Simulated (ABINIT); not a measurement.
# Band structure of Si

Si (space group P6₃/mmc, No. 194), a = 3.831 Å and c = 6.333 Å. The bands below were calculated in ABINIT with the LDA functional (a plane-wave cutoff of 327 eV). Dots are the computed points. Zero is the top of the valence band.

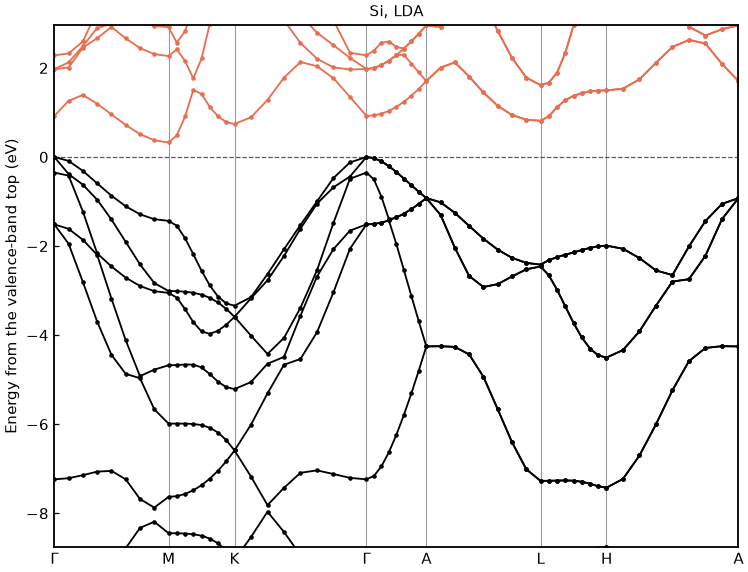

**Where on the path is the highest filled state?** At Γ.

**Where does the lowest empty state lie?** At M.

**Is the gap on this path direct, and how large is it?** Indirect, 0.33 eV; the smallest vertical gap is 0.92 eV.

Gaps from LDA tend to fall short of measured ones, often by a third or more. This is not the usual form of Si, which has the space group Fd3̄m.

Wall times in the study that this comes from, which may hold more runs than are used here (ABINIT, LDA, Si, 4 atoms, cutoff 12 Ha), all on 4 MPI ranks of Arm Neoverse V2, shared host:

| run | k-mesh | wall time |
| --- | --- | --- |
| SCF | 6×6×4 | 3.3 s |
| bands | – | 4.6 s |

Each time is that of one step. Some steps read the files of earlier runs, which need not all be listed here.
